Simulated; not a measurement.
## NaNdS2: which magnetic order is lowest

Does NaNdS2 prefer parallel or opposed moments?

Program: an electronic-structure code. Level of theory: PBE with U = 3.6 eV on Nd f; plane-wave spin-polarised DFT, collinear, default PAW files, self-consistent single point. Results are calculated unless marked as measured.

In doubt: a part-filled 4f shell, where there is one, can sit in one of many states (steps 2, 3), so energies may not be the lowest and differences between runs may mislead; derivatives with an open 4f shell can jump between states (in some of the runs), which bears on exchange couplings and what follows from them.

## (1) Set-up

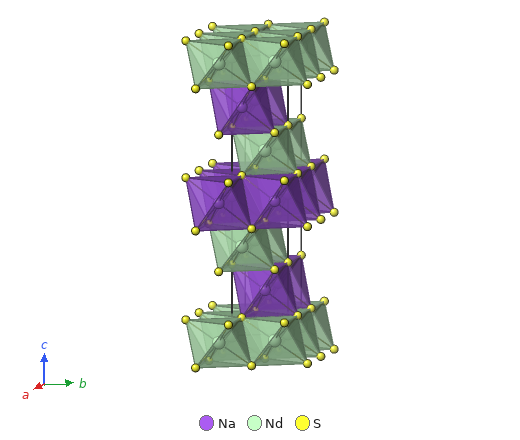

Start, viewed slightly off an axis; sodium purple, neodymium light green, sulfur yellow. 2×1×1 cells are drawn. This picture shows the conventional cell, with its axes. Some periodic images of atoms are drawn too.

## (2) Start 1: ferro +

The first start has every moment pointing the same way.

Contents of input.yaml:

```yaml
crystal:
  lattice:
    - [2.0609945382, 1.1899157514, 6.61564227]
    - [-2.0609945382, 1.1899157514, 6.61564227]
    - [0.0, -2.3798315028, 6.61564227]
  atoms:
    - { symbol: Na, position: [0.5, 0.5, 0.5] }
    - { symbol: Nd, position: [0.0, 0.0, 0.0], spin: 3.0 }
    - { symbol: S, position: [0.74537095, 0.74537095, 0.74537095] }
    - { symbol: S, position: [0.25462905, 0.25462905, 0.25462905] }
magnetization:
  spin_polarized: true
kpoints:
  mp_grid: { grid: [8, 8, 8] }
hamiltonian:
  xc: pbe
  hubbard: { sites: [{ species: Nd, l: f, u_eff: 3.6 }] }
scf:
  occupations: { method: fermi_dirac, width: 0.1 }
checkpoint:
  write: ground.run
  compress: false
  write_wavefunctions: false
  write_every: 100000
output:
  write_density: true
  write_potential: true
  elf: true
  volumetric_format: npy
```

Run with:

```bash
$ dft run input.yaml --threads 2 --pin off --max-ram 5120MiB --backend cpu --events-out ev --progress --plain --runs-dir out
```

Numbers of over 12 decimals in the logs are rounded to 6 here.

The log of the run:

```text
basis.fft_grid_basis auto: the FFT boxes are laid along the combinations [[1, -1, 0], [0, 1, 0], [0, -1, 1]] of the cell's own vectors, 4.122, 7.031 and 4.122 Å long. The dense box has 30×48×30 points. Along the cell's own vectors, as sized, it would have 48×48×48, 2.56 times as many. Of the 12 symmetry operations that the crystal satisfies within crystal.symmetry.tolerance (time reversal apart; of a slab, those that [...]
Na: projections on atomic orbitals take those of the free atom [He] 2s2 2p6 3s1, of charge +0.00 (hamiltonian.pseudopotentials.projection_atoms); the dataset's partial waves leave at most 1.8e-8 of an orbital's norm unspanned inside its sphere
Nd: projections on atomic orbitals take those of the free atom [Kr 4d10] 4f4 5s2 5p6 5d0 6s2, of charge +0.00 (hamiltonian.pseudopotentials.projection_atoms); the dataset's partial waves leave at most 1.1e-3 of an orbital's norm unspanned inside its sphere
S: projections on atomic orbitals take those of the free atom [Ne] 3s2 3p4, of charge +0.00 (hamiltonian.pseudopotentials.projection_atoms); the dataset's partial waves leave at most 1.6e-7 of an orbital's norm unspanned inside its sphere
band count auto-derived: 26 (N_el = 35.0; filled up to band 18; 23 by the electrons, moments and atoms)
Engine: dft, aarch64-unknown-linux-gnu
Pseudopotentials: kind: paw
Pseudopotential: Na, paw, valence charge 9, recommended cutoff 420 eV (normal), Na.paw
Pseudopotential: Nd, paw, valence charge 14, recommended cutoff 420 eV (normal), Nd.paw
Pseudopotential: S, paw, valence charge 6, recommended cutoff 420 eV (normal), S.paw
Functional definition: PBE
  parameter kappa = 0.804
  parameter beta = 0.066725
  exchange = pbe_x(kappa = kappa, mu = beta*pi^2/3)
  correlation = pbe_c(beta = beta)
Crystal: 4 atoms, lattice volume = 97.346 Å³
Basis set: ecut = 420 eV, 1889 PW (Γ), FFT grids on a1−a2, a2, −a2+a3
Bands: 31, of which v1, the nominal top of the filled ones, is band 18 counted from 1 (17 counted from 0)
Symmetry: 12 space group operations
Space group: R-3m (ITA 166), of the structure as read, at distance tolerance 4.6e-5 Å
Magnetic group: BNS 166.97 (UNI 1327), of the structure as read, at distance tolerance 4.6e-5 Å
k-points: 65 of 512
Non-local potential: Na, projectors of the file, l = 0: 3, l = 1: 2, l = 2: 1
Non-local potential: Nd, projectors of the file, l = 0: 3, l = 1: 2, l = 2: 2, l = 3: 3
Non-local potential: S, projectors of the file, l = 0: 2, l = 1: 2, l = 2: 2
PAW form: soft (Blöchl's): semilocal exchange-correlation on the pseudo side does not see the compensation charge
PAW one-centre angular grid: Na, 110 points (default); XC on 64 Gauss nodes
PAW one-centre angular grid: Nd, 590 points (default); XC on 64 Gauss nodes
PAW one-centre angular grid: S, 110 points (default); XC on 64 Gauss nodes
Initial density: superposition of atomic densities (chi_scale 0.1, normalization cell, long waves kept (reshape's long-wave potential 0.01 eV rms))
Initial wavefunctions: pseudopotential atomic-orbital guess
Functional: x = pbe(κ = 0.804, μ = 0.219515), c = pbe(β = 0.066725)
SCF iter   1: F=—  HF=-10627.917703 eV  |F-HF|=—  |Δ(HF+E_count)|=         —  Δρ=3.40e-2 (↑3.18e-2 ↓3.40e-2)  dr2=2.04e0  dr2_m=7.09e-1  M=3.000 μB ∫|m|=3.057 μB  β_m=0.30  ethr=3.10e-3  ⟨swp⟩=5.4  Hψ=18382  notcnv=0  defer=36
preconditioner: auto → Resta (q_TF=auto, 2.301 Å⁻¹)  ε∞=5.0  [insulator: Δε(μ)=1.583 eV  Ē_g=8.230 eV  σ=0.100 eV  W_gap=1.00  n_scr=22 (ndim 8)  ℏωp=16.4 eV  f_vac=0.000  D(μ)=0.00/eV (n_scr^D=0)  ε∞_Penn≈5.0]
spin=Collinear: Resta preconditioning applied to the charge; magnetization (m = ρ↑ − ρ↓) channel mixes plain (no charge-response kernel on spin).
SCF iter   2: F=—  HF=-10627.874540 eV  |F-HF|=—  |Δ(HF+E_count)|=   4.32e-2  Δρ=2.36e-2 (↑2.14e-2 ↓2.36e-2)  dr2=7.19e-1  dr2_m=3.49e-1  M=3.000 μB ∫|m|=3.055 μB  β_m=0.56  ethr=3.10e-3  ⟨swp⟩=2.3  Hψ=6244  notcnv=0
SCF iter   3: F=—  HF=-10628.047381 eV  |F-HF|=—  |Δ(HF+E_count)|=   1.73e-1  Δρ=4.83e-3 (↑4.42e-3 ↓4.83e-3)  dr2=3.93e-2  dr2_m=1.17e-2  M=3.000 μB ∫|m|=3.073 μB  β_m=0.65  ethr=2.05e-3  ⟨swp⟩=3.0  Hψ=8554  notcnv=0
SCF iter   4: F=—  HF=-10628.080506 eV  |F-HF|=—  |Δ(HF+E_count)|=   3.31e-2  Δρ=1.31e-3 (↑1.31e-3 ↓1.19e-3)  dr2=4.56e-3  dr2_m=5.69e-4  M=3.000 μB ∫|m|=3.121 μB  β_m=0.82  ethr=1.12e-4  ⟨swp⟩=2.7  Hψ=7472  notcnv=0
SCF iter   5: F=—  HF=-10628.087410 eV  |F-HF|=—  |Δ(HF+E_count)|=   6.90e-3  Δρ=3.96e-4 (↑3.96e-4 ↓3.82e-4)  dr2=5.89e-4  dr2_m=2.60e-5  M=3.000 μB ∫|m|=3.148 μB  β_m=0.88  ethr=1.30e-5  ⟨swp⟩=2.5  Hψ=5939  notcnv=0
SCF iter   6: F=—  HF=-10628.087852 eV  |F-HF|=—  |Δ(HF+E_count)|=   4.42e-4  Δρ=1.83e-4 (↑1.17e-4 ↓1.83e-4)  dr2=4.41e-5  dr2_m=9.95e-6  M=3.000 μB ∫|m|=3.152 μB  β_m=0.94  ethr=1.68e-6  ⟨swp⟩=2.2  Hψ=6606  notcnv=0
Symmetry: 6 space group operations
k-points: 90 of 512
Initial density: handed on by an earlier stage of this run
SCF iter   1: F=—  HF=-10628.137891 eV  |F-HF|=—  |Δ(HF+E_count)|=         —  Δρ=1.94e-2 (↑1.94e-2 ↓2.89e-4)  dr2=4.79e-2  dr2_m=8.42e-2  M=3.000 μB ∫|m|=3.188 μB  ethr=2.86e-6  ⟨swp⟩=7.9  Hψ=31313  notcnv=0  defer=145
iteration 1: the SCF starts in the orbital order of the open f shells that the search before it chose, by its bands or by converging an SCF in each of two, with that order's moments; no other order was found more than 0.2 meV higher (one found slightly lower counts as degenerate)
preconditioner: auto → Resta (q_TF=auto, 2.301 Å⁻¹)  ε∞=3.7  [insulator: Δε(μ)=1.724 eV  Ē_g=11.368 eV  σ=0.100 eV  W_gap=0.97  n_scr=22 (ndim 8)  ℏωp=18.8 eV  f_vac=0.001  D(μ)=0.01/eV (n_scr^D=0)  ε∞_Penn≈3.7]
spin=Collinear: Resta preconditioning applied to the charge; magnetization (m = ρ↑ − ρ↓) channel mixes plain (no charge-response kernel on spin).
SCF iter   2: F=—  HF=-10628.151086 eV  |F-HF|=—  |Δ(HF+E_count)|=   1.32e-2  Δρ=1.72e-3 (↑1.72e-3 ↓1.31e-3)  dr2=2.81e-2  dr2_m=1.65e-4  M=3.000 μB ∫|m|=3.175 μB  β_m=0.30  ethr=2.86e-6  ⟨swp⟩=3.1  Hψ=16548  notcnv=0
SCF iter   3: F=—  HF=-10628.144943 eV  |F-HF|=—  |Δ(HF+E_count)|=   6.14e-3  Δρ=7.47e-4 (↑7.47e-4 ↓6.56e-4)  dr2=6.52e-3  dr2_m=5.25e-5  M=3.000 μB ∫|m|=3.179 μB  β_m=0.42  ethr=2.86e-6  ⟨swp⟩=2.0  Hψ=9690  notcnv=0
SCF iter   4: F=—  HF=-10628.143379 eV  |F-HF|=—  |Δ(HF+E_count)|=   1.56e-3  Δρ=1.86e-4 (↑1.81e-4 ↓1.86e-4)  dr2=1.27e-4  dr2_m=1.47e-5  M=3.000 μB ∫|m|=3.182 μB  β_m=0.61  ethr=2.86e-6  ⟨swp⟩=2.0  Hψ=8462  notcnv=0
SCF iter   5: F=—  HF=-10628.143341 eV  |F-HF|=—  |Δ(HF+E_count)|=         —  Δρ=6.00e-5 (↑6.00e-5 ↓3.47e-5)  dr2=5.44e-6  dr2_m=9.23e-7  M=3.000 μB ∫|m|=3.183 μB  β_m=0.61  ethr=3.63e-7  ⟨swp⟩=2.4  Hψ=7853  notcnv=0
Mixer restart at iter 5: flushing history
SCF iter   6: F=—  HF=-10628.143342 eV  |F-HF|=—  |Δ(HF+E_count)|=   1.05e-6  Δρ=4.18e-5 (↑4.18e-5 ↓1.80e-5)  dr2=2.01e-6  dr2_m=3.64e-7  M=3.000 μB ∫|m|=3.183 μB  β_m=0.65  ethr=1.56e-8  ⟨swp⟩=2.3  Hψ=8240  notcnv=0
SCF iter   7: F=—  HF=-10628.143343 eV  |F-HF|=—  |Δ(HF+E_count)|=   1.43e-6  Δρ=2.78e-5 (↑2.78e-5 ↓6.69e-6)  dr2=5.29e-7  dr2_m=1.45e-7  M=3.000 μB ∫|m|=3.183 μB  β_m=0.63  ethr=5.73e-9  ⟨swp⟩=2.0  Hψ=8528  notcnv=0
SCF iter   8: F=-10628.143344 eV  HF=-10628.143344 eV  |F-HF|=2.99e-8  |Δ(HF+E_count)|=   9.97e-7  Δρ=4.76e-6 (↑4.76e-6 ↓3.05e-6)  dr2=4.48e-8  dr2_m=4.24e-9  M=3.000 μB ∫|m|=3.183 μB  ethr=2.86e-10  ⟨swp⟩=3.0  Hψ=21013  notcnv=0
SCF 1 converged in 8 iterations: F = -10628.143344 eV  dr2 = 4.48e-8
  greatest PAW one-centre occupation: 0.999 electrons in one spin orbital (limit 2), on the Na atom at site 0 (counted from 0), in its partial waves of l = 0
SCF converged after 14 iterations (6 of them in the search for the orbital order of the open f shells)
Magnetization: 3.0000 μB (19.0000 up, 16.0000 down)
Absolute magnetization: 3.1832 μB (∫|ρ↑−ρ↓|, with the PAW one-centre terms)
Spin contamination: 0.0114 ħ² per cell (⟨S²⟩ above its minimum at these occupations)
Per-site moments (μB) at R_I (Å): [(-0.00228939, 1.217494), (2.995962, 1.174254), (-0.036843, 1.174254), (-0.036843, 1.174254)]
Free energy (F): -10628.143344 eV
Harris-Foulkes:  -10628.143344 eV  (|F-HF|=2.99e-8)
Internal energy: -10628.143288 eV  (E = F + TS)
E sigma→0 (E₀):  -10628.143316 eV
Entropy (-TS):   -0.000056 eV (-0.014 meV/atom)
Fermi energy:    6.785826 eV
--- Per-component energies (eV) ---
  E_band       = -267.107327
  E_kinetic    = 698.713753
  E_local      = -2391.910930  (includes V_loc(G=0)·N_el)
  E_nonlocal   = 211.972682
  E_hartree    = 881.687471
  E_xc         = -461.964126
  E_vxc        = -472.694675  (∫ρ·V_xc dr)
  E_hubbard    = 0.404886  (on-site DFT+U / exact-exchange correction)
  E_vhub       = -4.936924  (the Hubbard potential's part of the band-sum identity)
  E_paw        = -7262.826091  (= ΣΔE_a)
  E_vpaw       = -71.624617  (= ΣTr[D̂ρ^β])
  E_aug_tail   = -0.000036  (compensation charges beyond the density's cutoff)
  E_ewald      = -2304.220898
  E_smearing   = -0.000056  (= −TS)
  E_closure    = 0.000000  (closes the sum)
  Σ components = -10628.143344   (vs F -10628.143344, Δ=0.00e0)
--- Band table (eV; the first three rows and the last of 180) ---
  k-point 0 ↑: bands = [... 14 lower, 4.3744, 4.3744, 5.7701, 5.8517, 5.8517, 8.2186, 8.2286, 8.2286, ... 9 higher]
  k-point 1 ↑: bands = [... 14 lower, 4.2791, 4.4650, 5.3654, 5.7315, 5.8054, 8.0894, 8.1483, 8.1725, ... 9 higher]
  k-point 2 ↑: bands = [... 14 lower, 4.2850, 4.4703, 4.5719, 5.5560, 5.6712, 7.9633, 8.0297, 8.0895, ... 9 higher]
  k-point 89 ↓: bands = [... 14 lower, 5.7252, 5.7252, 9.3203, 9.4938, 9.5166, 9.5166, 9.8114, 9.8114, ... 9 higher]
Occupation matrices written to <dir>
```

Elapsed: 41 s, on 2 threads of Arm Neoverse V1, shared host; peak memory 0.67 GiB; 79 s of CPU time.

Site moment by atom:

```csv
atom,site moment (μB)
Na1,0.00
Nd2,3.00
S3,-0.04
S4,-0.04
```

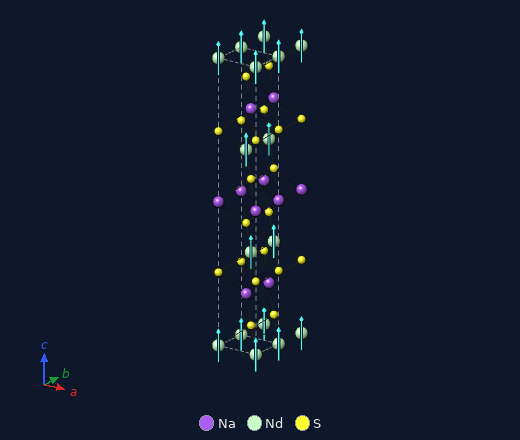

Site moment as arrows, the longest 3.00 μB. Up and down stand for the sign. Arrows give size and sign along the axis of quantisation, drawn up and down the page. Bonds to atoms that aren't drawn are left out. 1×2×1 conventional cells are drawn. Some periodic images of atoms are drawn too.

The run ends ferromagnetic, with moments up to 3.00 μB.

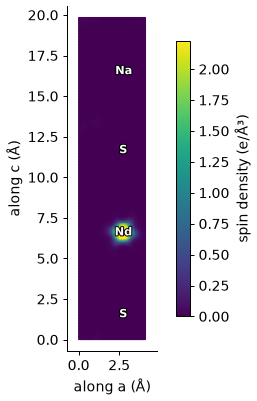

Spin density in the ac plane of the conventional cell at fractional y = 0.333, with atoms of Na and Nd and S within 0.2 Å of it.

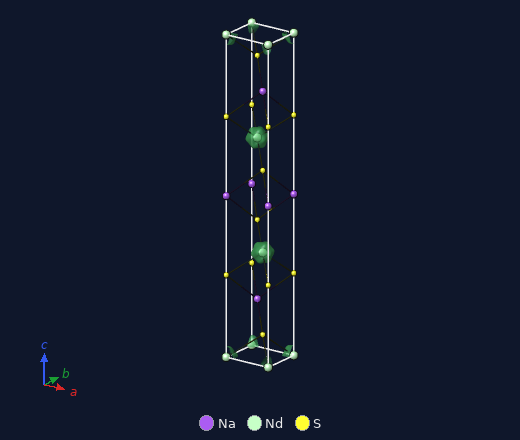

Surface of spin density = 0.7 e/Å³, which holds about 70 % of the integral of its size. Bonds to atoms that aren't drawn are left out.

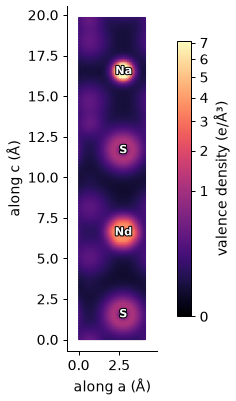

Valence density in the ac plane of the conventional cell at fractional y = 0.333, with atoms of Na and Nd and S within 0.2 Å of it. It is the smooth field of the valence electrons, not physical close to the nuclei. The colour scale is stretched toward low values.

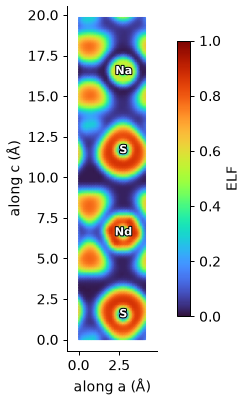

ELF in the ac plane of the conventional cell at fractional y = 0.333, with atoms of Na and Nd and S within 0.2 Å of it. It is the smooth field of the valence electrons, not physical close to the nuclei.

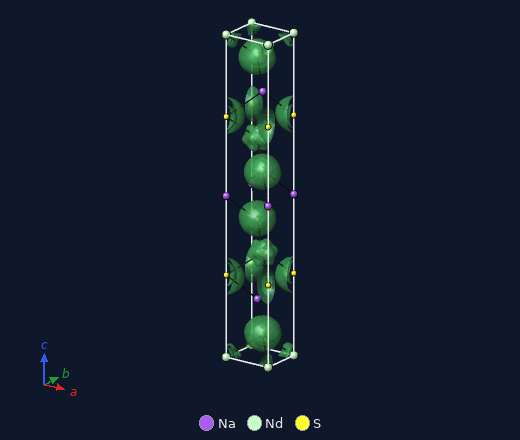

Surface of ELF = 0.81. Bonds to atoms that aren't drawn are left out.

## (3) Start 2: antiferro q=(0,0,1/2) +−

Wavevectors q are in fractions of the reciprocal vectors of the first cell as typed.

Now an order with opposed moments, at the same cutoff and smearing.

The cell is doubled to 8 atoms to hold this order.

input.yaml, the sections that differ from step 2:

```yaml
crystal:
  lattice:
    - [2.0609945382, 1.1899157514, 6.61564227]
    - [-2.0609945382, 1.1899157514, 6.61564227]
    - [0.0, -4.7596630056, 13.23128454]
  atoms:
    - { symbol: Na, position: [0.5, 0.5, 0.25] }
    - { symbol: Na, position: [0.5, 0.5, 0.75] }
    - { symbol: Nd, position: [0.0, 0.0, 0.0], spin: 3.0 }
    - { symbol: Nd, position: [0.0, 0.0, 0.5], spin: -3.0 }
    - { symbol: S, position: [0.74537095, 0.74537095, 0.372685475] }
    - { symbol: S, position: [0.74537095, 0.74537095, 0.872685475] }
    - { symbol: S, position: [0.25462905, 0.25462905, 0.127314525] }
    - { symbol: S, position: [0.25462905, 0.25462905, 0.627314525] }
kpoints:
  mp_grid: { grid: [8, 8, 4] }
# magnetization, hamiltonian, scf, checkpoint: as in step 2
# output: removed
```

The log of the run:

```text
[...]
Crystal: 8 atoms, lattice volume = 194.691 Å³
Basis set: ecut = 420 eV, 3791 PW (Γ), FFT grids on a1−a2, a2, −a1−a2+a3
Bands: 58, of which v1, the nominal top of the filled ones, is band 35 counted from 1 (34 counted from 0)
Symmetry: 4 space group operations
[...]
k-points: 78 of 256
[...]
Starting magnetic order: antiferromagnet; a translation exchanges its spin sublattices: spin-degenerate at every k-point
[...]
SCF iter   1: F=—  HF=-21255.807972 eV  |F-HF|=—  |Δ(HF+E_count)|=         —  Δρ=3.28e-2 (↑3.28e-2 ↓3.28e-2)  dr2=4.05e0  dr2_m=1.41e0  M=-0.000 μB ∫|m|=6.082 μB  β_m=0.30  ethr=3.10e-3  ⟨swp⟩=5.3  Hψ=35218  notcnv=0  defer=833
[...]
SCF iter   6: F=—  HF=-21256.175056 eV  |F-HF|=—  |Δ(HF+E_count)|=   3.14e-3  Δρ=2.42e-4 (↑2.41e-4 ↓2.42e-4)  dr2=6.21e-4  dr2_m=1.19e-5  M=-0.000 μB ∫|m|=6.221 μB  β_m=0.92  ethr=1.41e-6  ⟨swp⟩=2.1  Hψ=15139  notcnv=0
Symmetry: 2 space group operations
k-points: 132 of 256
[...]
SCF iter   1: F=—  HF=-21256.275706 eV  |F-HF|=—  |Δ(HF+E_count)|=         —  Δρ=1.38e-2 (↑1.38e-2 ↓1.38e-2)  dr2=1.01e-1  dr2_m=1.70e-1  M=-0.000 μB ∫|m|=6.290 μB  ethr=1.43e-6  ⟨swp⟩=7.9  Hψ=73672  notcnv=0  defer=2688
[...]
SCF iter  11: F=-21256.286334 eV  HF=-21256.286333 eV  |F-HF|=5.10e-8  |Δ(HF+E_count)|=   1.99e-6  Δρ=3.21e-6 (↑3.21e-6 ↓3.21e-6)  dr2=4.15e-8  dr2_m=4.19e-9  M=-0.000 μB ∫|m|=6.285 μB  ethr=1.43e-10  ⟨swp⟩=6.7  Hψ=61692  notcnv=0
SCF 1 converged in 11 iterations: F = -21256.286334 eV  dr2 = 4.15e-8
[...]
SCF converged after 17 iterations (6 of them in the search for the orbital order of the open f shells)
Magnetization: -0.0000 μB (35.0000 up, 35.0000 down)
Absolute magnetization: 6.2846 μB (∫|ρ↑−ρ↓|, with the PAW one-centre terms)
[...]
Per-site moments (μB) at R_I (Å): [(7.358135473492468e-10, 1.217494), (7.3581365329204e-10, 1.217494), (2.996830, 1.174254), (-2.996830, 1.174254), (0.011995, 1.174254), (-0.011995, 1.174254), (-0.011995, 1.174254), (0.011995, 1.174254)]
Free energy (F): -21256.286334 eV
[...]
Internal energy: -21256.286228 eV  (E = F + TS)
E sigma→0 (E₀):  -21256.286281 eV
Entropy (-TS):   -0.000106 eV (-0.013 meV/atom)
Fermi energy:    6.792644 eV
[...]
--- Band table (eV; the first three rows and the last of 264) ---
  k-point 0 ↑: bands = [... 31 lower, 5.5884, 5.7977, 5.8470, 5.8515, 8.0438, 8.0812, 8.1338, 8.3073, ... 19 higher]
  k-point 1 ↑: bands = [... 31 lower, 5.3539, 5.5628, 5.7345, 5.8258, 8.0044, 8.0548, 8.1119, 8.3033, ... 19 higher]
  k-point 2 ↑: bands = [... 31 lower, 5.5433, 5.5578, 5.6546, 5.6689, 7.9708, 8.0346, 8.0970, 8.3011, ... 19 higher]
  k-point 131 ↓: bands = [... 31 lower, 5.4182, 5.4581, 5.5686, 5.5979, 7.9560, 8.0460, 8.0896, 8.2941, ... 19 higher]
Occupation matrices written to <dir>
```

It took 4.8 min on 2 threads; peak memory 2.2 GiB.

Site moment by atom:

```csv
atom,site moment (μB)
Na1,0.00
Na2,0.00
Nd3,3.00
Nd4,-3.00
S5,0.01
S6,-0.01
S7,-0.01
S8,0.01
```

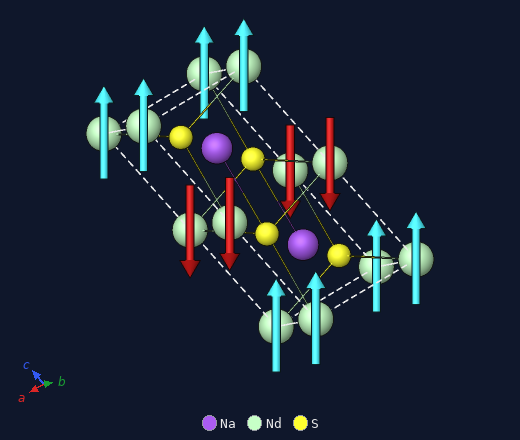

Site moment as arrows, the longest 3.00 μB. Up and down stand for the sign. Arrows give size and sign along the axis of quantisation, drawn up and down the page. The two directions have two colours. Bonds to atoms that aren't drawn are left out. Some periodic images of atoms are drawn too.

The run ends antiferromagnetic, with moments up to 3.00 μB.

## (4) Ranking

Lowest of the starts tried; no proof of the ground state. Ranking, by row:

```csv
typed order,final state,order kept,energy over the lowest (meV an atom),energy (meV a magnetic atom),largest moment (μB),net moment (μB a cell),atoms
ferro +,ferromagnetic,yes,0,0,2.996,3,4
"antiferro q=(0,0,1/2) +-",antiferromagnetic,yes,0.044,0.178,2.997,0,8
```

## (5) Outcome

```json
{
  "lowest state found": "ferromagnetic (typed ferro +)",
  "largest site moment in that state": "3.00 μB",
  "net moment a cell in that state": "3 μB",
  "next state": "antiferromagnetic, 0.178 meV a magnetic atom higher"
}
```

In words: Of the runs that finished, the ferromagnetic state from the start «ferro +» lies lowest, with moments up to 3.00 μB, 0.18 meV a magnetic atom below the next, an antiferromagnetic state. The two lowest states lie so close that the mesh, the functional or spin–orbit coupling could swap them. The moments on Nd change by no more than 1 % between the orders, so they keep their size. A coupling run on the lowest state with moments reads a negative rotation (-0.086 meV a cell at q = (0.38, -0.50, -0.50) of its cell, a point of a coarse mesh), so another order, collinear or not, may lie lower; for orders in the ranking the self-consistent energies outweigh this reading.

To bear in mind: Only 2 distinct end states were reached, which is no proof of the ground state: further patterns and wavevectors are not in the ranking. The cell is a computed entry of a database, at its computed volume; whether it is the phase that this substance takes at low temperature was not checked, so the results belong to this structure alone. Open f shells have many stationary orbital fillings and no spin–orbit coupling acts here, so the state need not be the lowest and spin-only moments miss the orbital part.

[Logs and program files are shortened in this print: banners, set-up blocks, solver, clock and traceback lines can be left out without a mark of their own.]

[Logs are printed without paths, hosts, clocks, repeated set-up lines and the standing remarks that a program may print on its own settings, such as how far it seeks lower states.]

[Hosts, paths, dates, database ids (printed as entryN), source tags and the programs' standing remarks are cut or masked in the printed files.]

[Where a cell is said to come from a database of computed structures, the database is the Materials Project.]
